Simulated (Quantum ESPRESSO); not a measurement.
**BP (F-43m): optical modes of a strained layer**

How do the zone-centre modes of BP (F-43m) move in a layer strained in its (001) plane?

Calculated with Quantum ESPRESSO 7.5; DFT PBE, scalar-relativistic, plane waves, GBRV ultrasoft pseudopotentials.

### 1. The relaxed structure

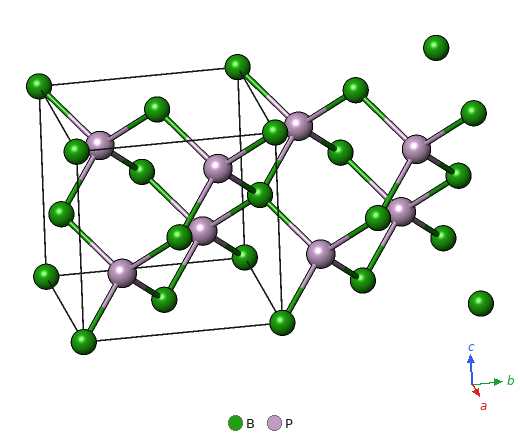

The starting structure, seen slightly off an axis (boron green, phosphorus pink). 1×2×1 cells are drawn. This picture shows the conventional cell, with its axes. Bonds to atoms that aren't drawn are left out. Some periodic images of atoms are drawn too.

As a file:

```
CELL_PARAMETERS angstrom
-2.27303 0.00000 2.27303
0.00000 2.27303 2.27303
-2.27303 2.27303 0.00000
ATOMIC_POSITIONS crystal
B 0.00000 0.00000 0.00000
P 0.25000 0.25000 0.25000
```

This is the cell after its relaxation at this level of theory, not the database cell from which that began.

### 2. Strained cells

The in-plane lattice vectors are held at a strain ε, as on a substrate; the length along z is set so that σ_zz vanishes; symmetry keeps the atoms on their sites. Modes are taken without the LO-TO term. Cutoff 50 Ry, k mesh 12×12×12.

From the response at ε = -0.03:

The log of the run:

```text
[banners, grids, parts of the stress and lines that vanish by symmetry left out]
Program PHONON v.7.5
     Reading xml data from directory:

[...]
Exchange-correlation= PBE
                           (   1   4   3   4   0   0   0)
[...]
kinetic-energy cut-off    =      50.0000  Ry
     charge density cut-off    =     400.0000  Ry
     convergence threshold     =      1.0E-18
[...]
Exchange-correlation= PBE
                           (   1   4   3   4   0   0   0)
[...]
q = (   0.0000000   0.0000000   0.0000000 )
      9 Sym.Ops. (with q -> -q+G )
     G cutoff =  367.7159  (  20443 G-vectors)     FFT grid: ( 40, 40, 40)
     G cutoff =  183.8580  (   7247 G-vectors)  smooth grid: ( 27, 27, 27)
     number of k points=   163
[...]
Mode symmetry, D_2d (-42m) point group:
[...]
Dielectric constant
[...]
End of electric fields calculation
          Dielectric constant in cartesian axis
          (       8.979667138      -0.000000000       0.000000000 )
          (      -0.000000000       8.979667138       0.000000000 )
          (       0.000000000       0.000000000       9.648184315 )
          Effective charges (d Force / dE) in cartesian axis without acoustic sum rule applied (asr)
           atom    1  B     Mean Z*:       -0.64678
      Ex  (       -0.66149       -0.00000        0.00000 )
      Ey  (       -0.00000       -0.66149        0.00000 )
      Ez  (        0.00000       -0.00000       -0.61736 )
           atom    2  P     Mean Z*:        0.64296
      Ex  (        0.65733        0.00000        0.00000 )
      Ey  (        0.00000        0.65733       -0.00000 )
      Ez  (        0.00000       -0.00000        0.61423 )
          Effective charges Sum: Mean:       -0.00382
[...]
Effective charges (d Force / dE) in cartesian axis with asr applied:
           atom    1  B     Mean Z*:       -0.64487
[...]
atom    2  P     Mean Z*:        0.64487
[...]
Representation #   1 mode #   1
[...]
End of self-consistent calculation
     Convergence has been achieved
     Representation #   2 mode #   2
[...]
End of self-consistent calculation
     Convergence has been achieved
     Representation #   3 modes #   3   4
[...]
End of self-consistent calculation
     Convergence has been achieved
     Representation #   4 modes #   5   6
[...]
End of self-consistent calculation
     Convergence has been achieved
[...]
Dielectric constant in cartesian axis
          (       8.979667138      -0.000000000       0.000000000 )
          (      -0.000000000       8.979667138       0.000000000 )
          (       0.000000000       0.000000000       9.648184315 )
          Effective charges (d Force / dE) in cartesian axis without acoustic sum rule applied (asr)
           atom    1  B     Mean Z*:       -0.64678
      Ex  (       -0.66149       -0.00000        0.00000 )
      Ey  (       -0.00000       -0.66149        0.00000 )
      Ez  (        0.00000       -0.00000       -0.61736 )
           atom    2  P     Mean Z*:        0.64296
      Ex  (        0.65733        0.00000        0.00000 )
      Ey  (        0.00000        0.65733       -0.00000 )
      Ez  (        0.00000       -0.00000        0.61423 )
          Effective charges Sum: Mean:       -0.00382
[...]
Effective charges (d Force / dE) in cartesian axis with asr applied:
           atom    1  B     Mean Z*:       -0.64487
[...]
atom    2  P     Mean Z*:        0.64487
[...]
q = (    0.000000000   0.000000000   0.000000000 )
[...]
freq (    1) =       0.108256 [THz] =       3.611046 [cm-1]
     freq (    2) =       0.116191 [THz] =       3.875725 [cm-1]
     freq (    3) =       0.116191 [THz] =       3.875725 [cm-1]
     freq (    4) =      25.085207 [THz] =     836.752454 [cm-1]
     freq (    5) =      25.107191 [THz] =     837.485739 [cm-1]
     freq (    6) =      25.107191 [THz] =     837.485739 [cm-1]
[...]
Mode symmetry, D_2d (-42m) point group:
     freq (   1-   1) =          3.6  [cm-1]   --> B_2  X_3  W_2   I+R
     freq (   2-   3) =          3.9  [cm-1]   --> E    X_5  W_3   I+R
     freq (   4-   4) =        836.8  [cm-1]   --> B_2  X_3  W_2   I+R
     freq (   5-   6) =        837.5  [cm-1]   --> E    X_5  W_3   I+R

   JOB DONE.
```

The run at ε = -0.02 is held back.

| ε | ε_zz | σ_xx (GPa, tension positive) | singlet (cm⁻¹) | doublet (cm⁻¹) |
| --- | --- | --- | --- | --- |
| -0.03 | 0.0130 | -12.75 | 836.75 | 837.49 |
| -0.02 | 0.0086 | -8.21 | held back | held back |
| -0.01 | 0.0043 | -3.97 | 811.92 | 812.98 |
| 0 | 0.0000 | -0.02 | 800.10 | 800.10 |
| 0.01 | -0.0042 | 3.67 | 788.60 | 786.77 |
| 0.02 | -0.0085 | 7.09 | 777.54 | 773.12 |
| 0.03 | -0.0127 | 10.27 | 766.85 | 759.09 |

### 3. The fit

Parabolas ω = ω₀ + a ε + b ε² through the other rows:

| mode | ω₀ (cm⁻¹) | a (cm⁻¹) | b (cm⁻¹) |
| --- | --- | --- | --- |
| singlet | 800.1 | -1165 | 1910 |
| doublet | 800.1 | -1307 | -1994 |

The biaxial modulus, the linear term of σ_xx, is 383 GPa, so the singlet mode moves by a/M = -3.0 cm⁻¹ a GPa of tensile stress. The ratio −ε_zz/ε near zero is 0.43. For ε = -0.02 the fits predict 824.15 and 825.43 cm⁻¹.

### 4. The run that was held back

The log of the run:

```text
[banners, grids, parts of the stress and lines that vanish by symmetry left out]
[banner, memory and clock lines left out]
Program PHONON v.7.5

[...]
Exchange-correlation= PBE
                           (   1   4   3   4   0   0   0)
[...]
kinetic-energy cut-off    =      50.0000  Ry
     charge density cut-off    =     400.0000  Ry
     convergence threshold     =      1.0E-18
[...]
Exchange-correlation= PBE
                           (   1   4   3   4   0   0   0)
[...]
q = (   0.0000000   0.0000000   0.0000000 )
      9 Sym.Ops. (with q -> -q+G )
     G cutoff =  369.7283  (  20763 G-vectors)     FFT grid: ( 40, 40, 40)
     G cutoff =  184.8641  (   7367 G-vectors)  smooth grid: ( 27, 27, 27)
     number of k points=   163
[...]
Mode symmetry, D_2d (-42m) point group:
[...]
Dielectric constant
[...]
End of electric fields calculation
          Dielectric constant in cartesian axis
          (       9.034642849       0.000000000       0.000000000 )
          (       0.000000000       9.034642849      -0.000000000 )
          (       0.000000000      -0.000000000       9.478852001 )
          Effective charges (d Force / dE) in cartesian axis without acoustic sum rule applied (asr)
           atom    1  B     Mean Z*:       -0.59567
      Ex  (       -0.60604        0.00000       -0.00000 )
      Ey  (        0.00000       -0.60604        0.00000 )
      Ez  (       -0.00000        0.00000       -0.57494 )
           atom    2  P     Mean Z*:        0.59183
      Ex  (        0.60199       -0.00000        0.00000 )
[...]
Convergence has been achieved
     Representation #   4 modes #   5   6
[...]
End of self-consistent calculation
     Convergence has been achieved
[...]
Dielectric constant in cartesian axis
          (       9.034642849       0.000000000       0.000000000 )
          (       0.000000000       9.034642849      -0.000000000 )
          (       0.000000000      -0.000000000       9.478852001 )
          Effective charges (d Force / dE) in cartesian axis without acoustic sum rule applied (asr)
           atom    1  B     Mean Z*:       -0.59567
      Ex  (       -0.60604        0.00000       -0.00000 )
      Ey  (        0.00000       -0.60604        0.00000 )
      Ez  (       -0.00000        0.00000       -0.57494 )
           atom    2  P     Mean Z*:        0.59183
      Ex  (        0.60199       -0.00000        0.00000 )
      Ey  (       -0.00000        0.60199       -0.00000 )
      Ez  (        0.00000       -0.00000        0.57149 )
          Effective charges Sum: Mean:       -0.00385
[...]
Effective charges (d Force / dE) in cartesian axis with asr applied:
           atom    1  B     Mean Z*:       -0.59375
[...]
atom    2  P     Mean Z*:        0.59375
[...]
q = (    0.000000000   0.000000000   0.000000000 )
[...]
freq (    1) =       0.097198 [THz] =       3.242172 [cm-1]
     freq (    2) =       0.103025 [THz] =       3.436540 [cm-1]
     freq (    3) =       0.103025 [THz] =       3.436540 [cm-1]
     freq (    4) =      24.707021 [THz] =     824.137519 [cm-1]
     freq (    5) =      24.746266 [THz] =     825.446586 [cm-1]
     freq (    6) =      24.746266 [THz] =     825.446586 [cm-1]
[...]
Mode symmetry, D_2d (-42m) point group:
     freq (   1-   1) =          3.2  [cm-1]   --> B_2  X_3  W_2   I+R
     freq (   2-   3) =          3.4  [cm-1]   --> E    X_5  W_3   I+R
     freq (   4-   4) =        824.1  [cm-1]   --> B_2  X_3  W_2   I+R
     freq (   5-   6) =        825.4  [cm-1]   --> E    X_5  W_3   I+R
```

It gives 824.14 and 825.45 cm⁻¹.

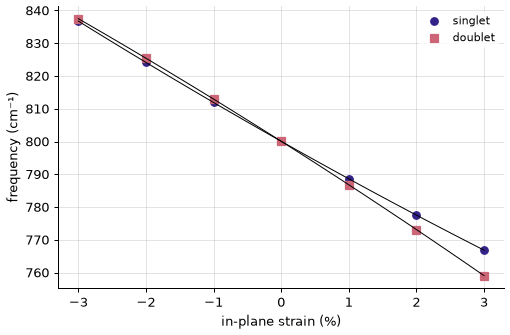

The two modes against in-plane strain, with the fits.

### 5. What came out

- strain coefficient of the singlet mode: -1165 cm⁻¹
- strain coefficient of the doublet mode: -1307 cm⁻¹
- biaxial modulus: 383 GPa

One per cent of tensile strain moves the singlet mode of BP (F-43m) by -11.7 cm⁻¹ and the doublet mode by -13.1 cm⁻¹; the fits miss the run held back by up to 0.02 cm⁻¹. At 3 % strain the quadratic term is 5 % of the linear one for the singlet mode and 5 % for the doublet mode. In a polar crystal the line seen along z is the LO mode, whose shift differs. These are harmonic values at zero temperature, without the LO-TO term, for a homogeneous, dislocation-free layer.

Wall times in the study that this comes from, which may hold more runs than are used here (PBE, BP, 2 atoms, k-mesh 12×12×12, cutoff 50 Ry), all on 4 MPI ranks of Intel Xeon 6975P-C (Granite Rapids), shared host:

| program | run | runs | wall time |
| --- | --- | --- | --- |
| Quantum ESPRESSO's pw.x | SCF | 7 | 3.4 to 5.7 s each |
| Quantum ESPRESSO's ph.x | phonons by linear response | 7 | 29 to 59 s each |

Each time is that of one step. Some steps read the files of earlier runs, which need not all be listed here.

[Host names and launcher messages were left out of these logs when they were recorded.]

[Logs are printed without paths, hosts, clocks, repeated set-up lines and the standing remarks that a program may print on its own settings, such as how far it seeks lower states.]

[Hosts, paths, dates, database ids (printed as entryN), source tags and the programs' standing remarks are cut or masked in the printed files.]
